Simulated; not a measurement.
# Tb: optical spectrum from first principles

What colour and refractive index does Tb have at this level of theory?

Method: DFT, PBE, plane-wave PAW, default files, scalar-relativistic, independent-particle optical response without local fields.

In doubt: a part-filled 4f shell, where there is one, can sit in one of many states, so energies may not be the lowest and differences between runs may mislead; derivatives with an open 4f shell can jump between states, which bears on forces and vibrations.

### Step 1. The structure

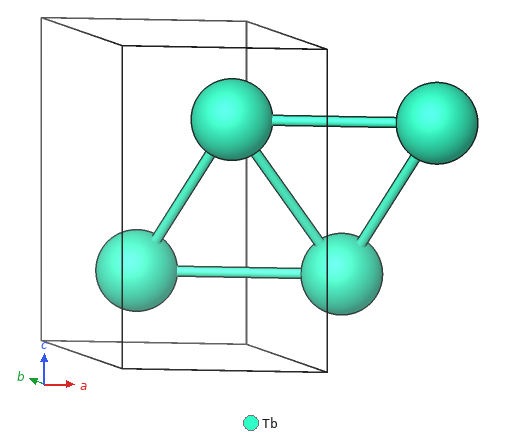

Start, viewed slightly off an axis; terbium teal. 2×1×1 cells are drawn.

### Step 2. Ground state and bands

The self-consistent density comes first; it also tells whether there is a gap, which decides the occupations and the need for a Drude term.

This step: DFT, PBE, plane-wave PAW, default files, scalar-relativistic, ground state.

Input file input.yaml:

```yaml
crystal:
  lattice:
    - [3.601, 0.0, 0.0]
    - [-1.8005, 3.118557479, 0.0]
    - [0.0, 0.0, 5.6936]
  atoms:
    - { symbol: Tb, position: [0.6666666667, 0.3333333333, 0.75], spin: 6.0 }
    - { symbol: Tb, position: [0.3333333333, 0.6666666667, 0.25], spin: 6.0 }
magnetization:
  spin_polarized: true
kpoints:
  mp_grid: { grid: [7, 7, 4] }
  band_path:
    path:
      - [[0.0, 0.0, 0.0], [0.5, 0.0, 0.0], [0.33333333, 0.33333333, 0.0], [0.0, 0.0, 0.0], [0.0, 0.0, 0.5], [0.5, 0.0, 0.5], [0.33333333, 0.33333333, 0.5], [0.0, 0.0, 0.5]]
      - [[0.5, 0.0, 0.5], [0.5, 0.0, 0.0]]
      - [[0.33333333, 0.33333333, 0.0], [0.33333333, 0.33333333, 0.5]]
    npoints: 6
scf:
  occupations: { method: fermi_dirac, width: 0.05 }
  n_extra_bands: 12
hamiltonian:
  xc: pbe
  pseudopotentials: { kind: paw }
output:
  forces: true
  stress: true
  populations: true
  write_bands: true
  write_density: true
  write_potential: true
  elf: true
  volumetric_format: npy
```

Run with:

```bash
$ dft run input.yaml --threads 4 --pin off --max-ram 8192MiB --backend cpu --events-out ev --progress --plain --runs-dir out
```

Numbers of over 12 decimals in the logs are rounded to 6 here.

Output:

```text
Warning: where this run starts from atoms, the 4f shell of Tb (site 0, from 0) starts with a moment of 5.55 μB, by Hund's first rule and in the place of the 6.00 μB that the deck gives it, the electrons of either spin spread evenly over its orbitals. The first iterations hold it so, then one of them chooses the order of the orbitals in the run's own bands; that SCF has its whole band count from the start. From atoms the spins of two such shells start parallel, and a state with them opposed can lie lower; the other sense is tried behind the close alone, where the run goes by scf.lower_state_search: [rest of the remark cut]
Warning: where this run starts from atoms, the 4f shell of Tb (site 1, from 0) starts with a moment of 5.55 μB, by Hund's first rule and in the place of the 6.00 μB that the deck gives it, the electrons of either spin spread evenly over its orbitals. The first iterations hold it so, then one of them chooses the order of the orbitals in the run's own bands; that SCF has its whole band count from the start. From atoms the spins of two such shells start parallel, and a state with them opposed can lie lower; the other sense is tried behind the close alone, where the run goes by scf.lower_state_search: [rest of the remark cut]
Tb: projections on atomic orbitals take those of the free atom [Kr 4d10] 4f9 5s2 5p6 5d0 6s2, of charge +0.00 (hamiltonian.pseudopotentials.projection_atoms); the dataset's partial waves leave at most 4.5e-4 of an orbital's norm unspanned inside its sphere
scf.n_extra_bands = 12 over 19 filled bands (N_el = 38.0): the run solves 31 bands
Engine: dft, x86_64-unknown-linux-gnu
Pseudopotentials: kind: paw
Pseudopotential: Tb, paw, valence charge 19, recommended cutoff 420 eV (normal), Tb.paw
Functional definition: PBE
  parameter kappa = 0.804
  parameter beta = 0.066725
  exchange = pbe_x(kappa = kappa, mu = beta*pi^2/3)
  correlation = pbe_c(beta = beta)
Crystal: 2 atoms, lattice volume = 63.939 Å³
Basis set: ecut = 420 eV, 1231 PW (Γ), exchange–correlation on 50×50×80 points (8 copies of the dense FFT grid, shifted against one another)
Bands: 31, of which v1, the nominal top of the filled ones, is band 19 counted from 1 (18 counted from 0)
Symmetry: 24 space group operations
Space group: P63/mmc (ITA 194), of the structure as read, at distance tolerance 4.0e-5 Å
Magnetic group: BNS 194.263 (UNI 1493), of the structure as read, at distance tolerance 4.0e-5 Å
k-points: 24 of 196
Non-local potential: Tb, projectors of the file, l = 0: 3, l = 1: 2, l = 2: 2, l = 3: 3
PAW form: soft (Blöchl's): semilocal exchange-correlation on the pseudo side does not see the compensation charge
PAW one-centre angular grid: Tb, 590 points (default); XC on 64 Gauss nodes
Initial density: superposition of atomic densities (chi_scale 0.1, normalization cell)
Initial wavefunctions: pseudopotential atomic-orbital guess
Functional: x = pbe(κ = 0.804, μ = 0.219515), c = pbe(β = 0.066725)
SCF iter   1: F=—  HF=-19889.778381 eV  |F-HF|=—  |Δ(HF+E_count)|=         —  Δρ=3.39e-2 (↑5.31e-3 ↓3.39e-2)  dr2=6.33e-1  dr2_m=1.80e-1  M=11.461 μB ∫|m|=11.466 μB  β_m=0.30  ethr=3.10e-3  ⟨swp⟩=5.5  Hψ=5734  notcnv=0  defer=12
preconditioner: auto → Kerker (q_TF=auto, 2.502 Å⁻¹)  [metal: Δε(μ)=0.009 eV  Ē_g=10.878 eV  σ=0.050 eV  W_gap=0.04  n_scr=22 (ndim 8)  ℏωp=27.1 eV  f_vac=0.000  D(μ)=2.54/eV (n_scr^D=22)]
spin=Collinear: Kerker preconditioning applied to the charge; magnetization (m = ρ↑ − ρ↓) channel mixes plain (no charge-response kernel on spin).
SCF iter   2: F=—  HF=-19888.879308 eV  |F-HF|=—  |Δ(HF+E_count)|=   8.99e-1  Δρ=2.58e-2 (↑5.86e-3 ↓2.58e-2)  dr2=3.20e-1  dr2_m=1.31e-1  M=11.505 μB ∫|m|=11.509 μB  β_m=0.58  ethr=1.67e-3  ⟨swp⟩=3.2  Hψ=2961  notcnv=0  defer=13
SCF iter   3: F=—  HF=-19888.736822 eV  |F-HF|=—  |Δ(HF+E_count)|=   1.42e-1  Δρ=1.65e-2 (↑5.34e-3 ↓1.65e-2)  dr2=2.81e-1  dr2_m=1.96e-2  M=11.687 μB ∫|m|=11.697 μB  β_m=0.53  ethr=8.42e-4  ⟨swp⟩=3.5  Hψ=3176  notcnv=0  defer=13
SCF iter   4: F=—  HF=-19887.349714 eV  |F-HF|=—  |Δ(HF+E_count)|=    1.39e0  Δρ=3.50e-3 (↑2.27e-3 ↓3.50e-3)  dr2=1.55e-2  dr2_m=2.72e-3  M=11.785 μB ∫|m|=11.792 μB  β_m=0.76  ethr=7.39e-4  ⟨swp⟩=3.0  Hψ=3442  notcnv=0  defer=13
SCF iter   5: F=—  HF=-19887.171978 eV  |F-HF|=—  |Δ(HF+E_count)|=   1.78e-1  Δρ=1.20e-3 (↑8.73e-4 ↓1.20e-3)  dr2=1.20e-3  dr2_m=3.82e-4  M=11.872 μB ∫|m|=11.875 μB  β_m=0.88  ethr=4.08e-5  ⟨swp⟩=2.9  Hψ=3399  notcnv=0  defer=23
SCF iter   6: F=—  HF=-19887.169177 eV  |F-HF|=—  |Δ(HF+E_count)|=         —  Δρ=1.20e-2 (↑2.72e-4 ↓1.20e-2)  dr2=1.65e-2  dr2_m=2.12e-2  M=11.907 μB ∫|m|=11.911 μB  β_m=0.88  ethr=3.16e-6  ⟨swp⟩=2.0  Hψ=2781  notcnv=0  defer=24
Mixer restart at iter 6: flushing history
iteration 6: the lowest order of the open f orbitals that was found in this iteration's bands is taken; the next order that was found lies 74 meV over it there
SCF iter   7: F=—  HF=-19887.379762 eV  |F-HF|=—  |Δ(HF+E_count)|=         —  Δρ=6.01e-3 (↑1.38e-3 ↓6.01e-3)  dr2=1.02e-2  dr2_m=7.47e-3  M=11.843 μB ∫|m|=11.848 μB  β_m=0.88  ethr=3.16e-6  ⟨swp⟩=3.3  Hψ=4008  notcnv=0  defer=26
Mixer restart at iter 7: flushing history
SCF iter   8: F=—  HF=-19887.386966 eV  |F-HF|=—  |Δ(HF+E_count)|=         —  Δρ=1.22e-3 (↑1.22e-3 ↓1.07e-3)  dr2=1.05e-3  dr2_m=2.03e-4  M=11.858 μB ∫|m|=11.863 μB  β_m=0.88  ethr=3.16e-6  ⟨swp⟩=2.5  Hψ=3251  notcnv=0  defer=31
[...]
SCF iter  14: F=—  HF=-19887.311439 eV  |F-HF|=—  |Δ(HF+E_count)|=   5.09e-1  Δρ=1.20e-3 (↑6.42e-4 ↓1.20e-3)  dr2=5.50e-4  dr2_m=1.35e-4  M=11.984 μB ∫|m|=11.984 μB  β_m=0.96  ethr=1.32e-4  ⟨swp⟩=2.8  Hψ=2675  notcnv=0  defer=36
SCF iter  15: F=—  HF=-19887.312756 eV  |F-HF|=—  |Δ(HF+E_count)|=   1.32e-3  Δρ=6.41e-4 (↑6.07e-4 ↓6.41e-4)  dr2=4.10e-4  dr2_m=6.78e-5  M=12.017 μB ∫|m|=12.017 μB  β_m=0.95  ethr=1.45e-6  ⟨swp⟩=2.1  Hψ=2889  notcnv=0  defer=36
SCF iter  16: F=—  HF=-19887.313176 eV  |F-HF|=—  |Δ(HF+E_count)|=         —  Δρ=5.76e-4 (↑4.91e-4 ↓5.76e-4)  dr2=4.00e-4  dr2_m=3.76e-5  M=12.034 μB ∫|m|=12.034 μB  ethr=1.08e-6  ⟨swp⟩=2.2  Hψ=2918  notcnv=0  defer=36
Mixer restart at iter 16: flushing history
SCF iter  17: F=—  HF=-19887.386778 eV  |F-HF|=—  |Δ(HF+E_count)|=         —  Δρ=4.25e-5 (↑2.23e-5 ↓4.25e-5)  dr2=9.14e-7  dr2_m=4.28e-7  M=11.894 μB ∫|m|=11.899 μB  β_m=0.95  ethr=1.15e-8  ⟨swp⟩=7.4  Hψ=4702  notcnv=0  defer=28
SCF iter  18: F=—  HF=-19887.386780 eV  |F-HF|=—  |Δ(HF+E_count)|=   2.21e-6  Δρ=2.24e-5 (↑2.24e-5 ↓1.48e-5)  dr2=1.32e-7  dr2_m=1.55e-7  M=11.896 μB ∫|m|=11.901 μB  β_m=0.97  ethr=2.40e-9  ⟨swp⟩=2.0  Hψ=2908  notcnv=0  defer=27
SCF iter  19: F=—  HF=-19887.386780 eV  |F-HF|=—  |Δ(HF+E_count)|=   2.39e-7  Δρ=2.99e-5 (↑1.88e-5 ↓2.99e-5)  dr2=9.65e-7  dr2_m=9.96e-8  M=11.897 μB ∫|m|=11.902 μB  β_m=0.81  ethr=3.48e-10  ⟨swp⟩=3.0  Hψ=3029  notcnv=0  defer=27
SCF iter  20: F=—  HF=-19887.386781 eV  |F-HF|=—  |Δ(HF+E_count)|=   5.37e-7  Δρ=7.83e-6 (↑4.93e-6 ↓7.83e-6)  dr2=3.47e-8  dr2_m=1.69e-8  M=11.899 μB ∫|m|=11.903 μB  β_m=0.90  ethr=3.48e-10  ⟨swp⟩=3.0  Hψ=2931  notcnv=0  defer=27
SCF iter  21: F=—  HF=-19887.386781 eV  |F-HF|=—  |Δ(HF+E_count)|=   1.38e-7  Δρ=2.39e-6 (↑7.77e-7 ↓2.39e-6)  dr2=4.51e-9  dr2_m=7.92e-10  M=11.900 μB ∫|m|=11.905 μB  β_m=0.95  ethr=9.12e-11  ⟨swp⟩=2.6  Hψ=2658  notcnv=0  defer=27
SCF iter  22: F=-19887.386781 eV  HF=-19887.386781 eV  |F-HF|=4.18e-8  |Δ(HF+E_count)|=   4.53e-9  Δρ=8.96e-6 (↑2.85e-7 ↓8.96e-6)  dr2=4.02e-8  dr2_m=1.20e-8  M=11.900 μB ∫|m|=11.904 μB  ethr=1.19e-11  ⟨swp⟩=9.2  Hψ=9146  notcnv=0
SCF 1 converged in 22 iterations: F = -19887.386781 eV  dr2 = 4.02e-8
  greatest PAW one-centre occupation: 0.996 electrons in one spin orbital (limit 2), on the Tb atom at site 1 (counted from 0), in its partial waves of l = 0
NSCF: frozen V_eff on 57 k-points
SCF converged after 22 iterations
Magnetization: 11.8996 μB (24.9498 up, 13.0502 down)
Absolute magnetization: 11.9044 μB (∫|ρ↑−ρ↓|, with the PAW one-centre terms)
Spin contamination: 0.1454 ħ² per cell (⟨S²⟩ above its minimum at these occupations)
Per-site moments (μB) at R_I (Å): [(5.889480, 1.454124), (5.889480, 1.454124)]
Free energy (F): -19887.386781 eV
Harris-Foulkes:  -19887.386781 eV  (|F-HF|=4.18e-8)
Internal energy: -19887.284478 eV  (E = F + TS)
E sigma→0 (E₀):  -19887.335629 eV
Entropy (-TS):   -0.102303 eV (-51.151 meV/atom)
Fermi energy:    12.383070 eV
--- Per-component energies (eV) ---
  E_band       = -33.236702
  E_kinetic    = 704.543374
  E_local      = -5673.596829  (includes V_loc(G=0)·N_el)
  E_nonlocal   = 1332.001365
  E_hartree    = 2290.045874
  E_xc         = -377.557547
  E_vxc        = -408.738268  (∫ρ·V_xc dr)
  E_paw        = -13432.994531  (= ΣΔE_a)
  E_vpaw       = -567.519059  (= ΣTr[D̂ρ^β])
  E_aug_tail   = -0.000010  (compensation charges beyond the density's cutoff)
  E_ewald      = -4729.726173
  E_smearing   = -0.102303  (= −TS)
  E_closure    = -0.000000  (closes the sum)
  Σ components = -19887.386781   (vs F -19887.386781, Δ=0.00e0)
--- Forces (eV/Å), atoms counted from 1 ---
  atom   1  Tb     0.00000000     0.00000000    -0.00000000
  atom   2  Tb    -0.00000000    -0.00000000     0.00000000
  max |Σ_I F_I| component: 9.25e-18 eV/Å
--- Stress (GPa, compression-positive) ---
        0.121812       0.000000      -0.000000
        0.000000       0.121812      -0.000000
       -0.000000      -0.000000       0.912827
  P = ⅓ Tr σ = 0.3855 GPa (3.855 kbar)
--- Band table (eV; the first three rows and the last of 48) ---
  k-point 0 ↑: bands = [... 15 lower, 8.3051, 8.3051, 8.3083, 8.3141, 8.5719, 8.5830, 8.7627, 8.8706, ... 8 higher]
  k-point 1 ↑: bands = [... 15 lower, 8.3092, 8.3106, 8.3106, 8.3132, 8.5728, 8.5798, 8.7765, 8.8505, ... 8 higher]
  k-point 2 ↑: bands = [... 15 lower, 8.3004, 8.3112, 8.3112, 8.5735, 8.5735, 8.8054, 8.8054, 8.9996, ... 8 higher]
  k-point 23 ↓: bands = [... 15 lower, 12.4864, 12.8075, 12.8075, 12.9513, 12.9513, 13.0400, 13.0400, 13.0717, ... 8 higher]
--- Löwdin populations: 2 sites ---
  site symbol       q [e]    m [muB]
     0     Tb     18.9629     5.9217
     1     Tb     18.9629     5.9217
  spilling = 0.001951 (of n_electrons = 38.000000)
```

It took 26 s on 4 threads of Intel Xeon at 2.50GHz (Skylake/Cascade Lake), shared host; peak memory 0.45 GiB; 86 s of CPU time.

This step gave:

* free energy: -19887.3868 eV
* Fermi energy: 12.38 eV
* magnetization: 11.90 μB
* absolute magnetization: 11.90 μB
* site moments: 5.889, 5.889 μB
* electrons: 38
* symmetry operations: 24
* pressure: 0.3855 GPa
* volume: 63.94 Å³
* gap on the path: 0 eV

There are states at the Fermi level within the smearing, so the occupations stay smeared and the carriers get a Drude term. The cell is left with a pressure of 0.4 GPa, as it stands unrelaxed at this level.

Both spins together. Electronic bands along the path, in eV, zero at the Fermi level; # counts the bands kept:

| point | #19 | #20 | #21 | #22 | #23 | #24 | #25 | #26 |
| --- | --- | --- | --- | --- | --- | --- | --- | --- |
| Γ | -0.19 | -0.18 | -0.10 | -0.05 | 0.25 | 0.25 | 0.30 | 0.30 |
| M | -1.04 | -0.64 | -0.08 | 0.00 | 0.04 | 0.07 | 0.17 | 0.28 |
| K | -0.33 | -0.11 | -0.11 | -0.02 | -0.02 | 0.07 | 0.10 | 0.10 |
| Γ | -0.19 | -0.18 | -0.10 | -0.05 | 0.25 | 0.25 | 0.30 | 0.30 |
| A | -0.27 | -0.27 | -0.08 | -0.08 | 0.27 | 0.27 | 0.27 | 0.27 |
| L | -0.14 | -0.14 | -0.02 | -0.02 | 0.05 | 0.05 | 0.19 | 0.19 |
| H | -0.35 | -0.35 | -0.22 | -0.22 | -0.06 | -0.06 | 0.10 | 0.10 |
| A | -0.27 | -0.27 | -0.08 | -0.08 | 0.27 | 0.27 | 0.27 | 0.27 |
| jump to L | -0.14 | -0.14 | -0.02 | -0.02 | 0.05 | 0.05 | 0.19 | 0.19 |
| M | -1.04 | -0.64 | -0.08 | 0.00 | 0.04 | 0.07 | 0.17 | 0.28 |
| jump to K | -0.33 | -0.11 | -0.11 | -0.02 | -0.02 | 0.07 | 0.10 | 0.10 |
| H | -0.35 | -0.35 | -0.22 | -0.22 | -0.06 | -0.06 | 0.10 | 0.10 |

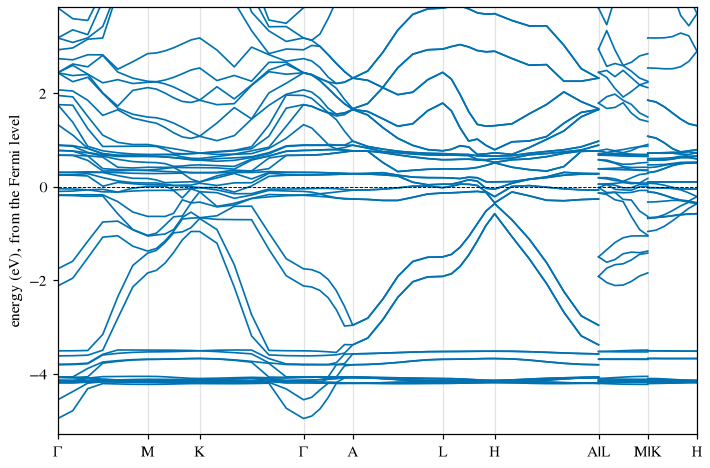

Electronic bands along the path.

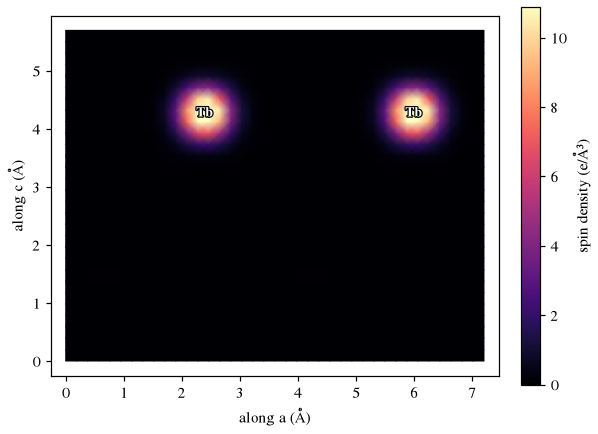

Spin density in the ac plane at fractional y = 0.333, with atoms of Tb within 0.2 Å of it.

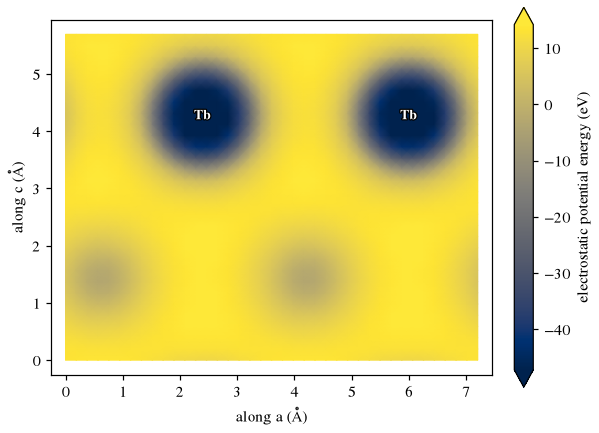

Electrostatic potential energy in the ac plane at fractional y = 0.333, with atoms of Tb within 0.2 Å of it. With pseudopotentials it is smooth inside the atoms' cores, unlike the true potential.

(Part 1 of 2 ends here.)

[Logs are printed without paths, hosts, clocks, repeated set-up lines and the standing remarks that a program may print on its own settings, such as how far it seeks lower states.]

[Hosts, paths, dates, database ids (printed as entryN), source tags and the programs' standing remarks are cut or masked in the printed files.]
